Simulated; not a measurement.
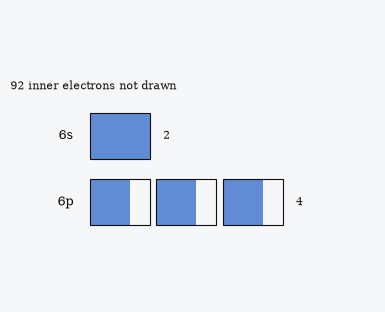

*The outer shells as the input fills them: a box for each of the 2l + 1 orbitals, shaded by the share of the shell that is filled, with the electron count at the right.*

Atomic calculation for Mt¹¹⁺

The Mt¹¹⁺ ion in the configuration [Xe] 4f14 5d10 5f14 6s2 6p4 (6p1/2: 1, 6p3/2: 3). Computed at this level: Dirac Kohn-Sham, relativistic LDA (MacDonald-Vosko exchange, VWN5 correlation), spin-unpolarised, spherical densities, finite nucleus (the in-house radial solver).

**Input**
```
Z 109
configuration [Hg] 5f14 6p1 6p3
relativity Dirac
functional lda_x_rel,vwn5
spin unpolarised
j_filling energy
nucleus finite rms 6.0196 fm
c 137.035999084
```

Energies in input and log are in hartree, lengths in bohr (the nuclear radius in fm).

**Log**
```
1s1/2   1   2.0000       -6481.64477864
2s1/2   1   2.0000       -1304.91993644
2p1/2   1   2.0000       -1269.68411387
2p3/2   1   4.0000        -934.66419821
3s1/2   1   2.0000        -351.64035958
3p1/2   1   2.0000        -334.68375403
3p3/2   1   4.0000        -254.05354257
3d3/2   1   4.0000        -227.64504095
3d5/2   1   6.0000        -213.26459472
4s1/2   1   2.0000        -103.15567788
4p1/2   1   2.0000         -94.94833815
4p3/2   1   4.0000         -72.20117772
4d3/2   1   4.0000         -59.41452367
4d5/2   1   6.0000         -55.60309677
4f5/2   1   6.0000         -38.68994794
4f7/2   1   8.0000         -37.57618675
5s1/2   1   2.0000         -30.49297850
5p1/2   1   2.0000         -26.88071588
5p3/2   1   4.0000         -20.46929099
5d3/2   1   4.0000         -15.19866398
5d5/2   1   6.0000         -14.26564524
5f5/2   1   6.0000          -8.07688446
5f7/2   1   8.0000          -7.88628090
6s1/2   1   2.0000         -10.07856128
6p1/2   1   1.0000          -8.77685602
6p3/2   1   3.0000          -7.32828425
Etot -43763.36455149446
Ekin 60248.21487270418
Encl -118666.1171464814
Eh 15157.893475116165
Exc -503.3557528334087
err 4.684724914316253e-09
it 15
```

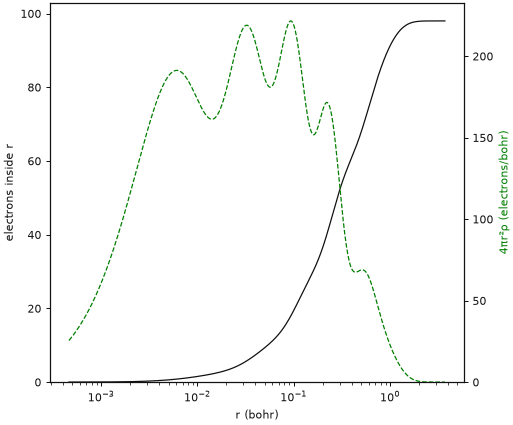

*The number of electrons inside radius r (solid) and the radial density 4πr²ρ (dashed).*

The count levels off at 98 electrons. Half of them lie within 0.276 bohr, 90 % within 0.888 bohr and 99 % within 1.51 bohr. The radial density has minima at 0.0141, 0.0571, 0.162 and 0.436 bohr, where the count stands at 2.2, 10.6, 30.4 and 63.4; these part the shells that the density resolves.

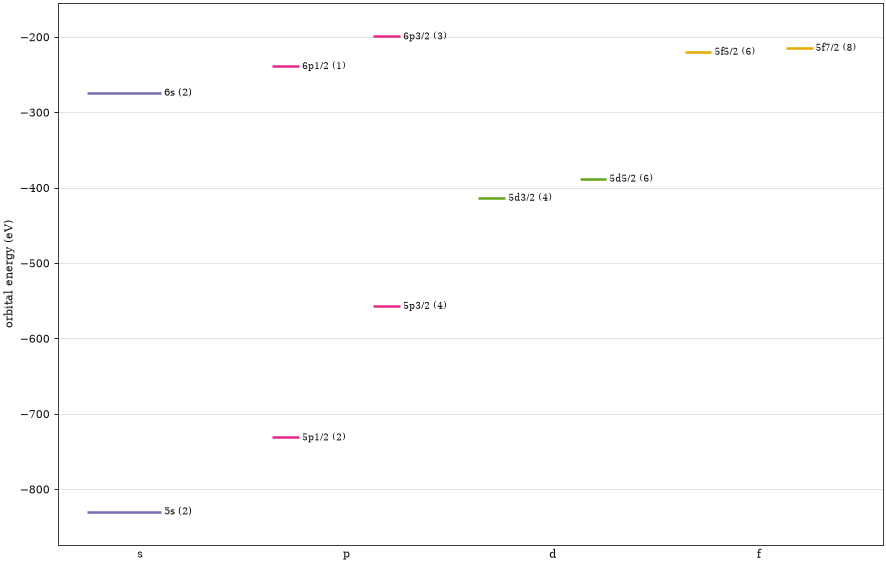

*The outer levels are drawn by angular momentum (occupations in brackets, the lower j at the left of each column).*

The highest occupied level is 6p3/2 at −199.4 eV. The highest 5 occupied levels, from the top down, are 6p3/2 (−199.4 eV), 5f7/2 (−214.6 eV), 5f5/2 (−219.8 eV), 6p1/2 (−238.8 eV), 6s (−274.3 eV). Spin-orbit splittings: 5f 5.19 eV, 6p 39.4 eV, 5d 25.4 eV, 5p 174.5 eV.

**Key numbers**

```
                       quantity                      value
                        outcome                  converged
                   total energy        −43763.3646 hartree
                 kinetic energy         60248.2149 hartree
        electron–nucleus energy       −118666.1171 hartree
                 Hartree energy         15157.8935 hartree
    exchange–correlation energy        −503.355753 hartree
radius at density 0.001 e/bohr³                  2.39 bohr
                 SCF iterations                         15
                       hardware  1 CPU thread, shared host
```

Cost: the run behind this needed 0.15 s of wall time on one thread (processor not recorded).
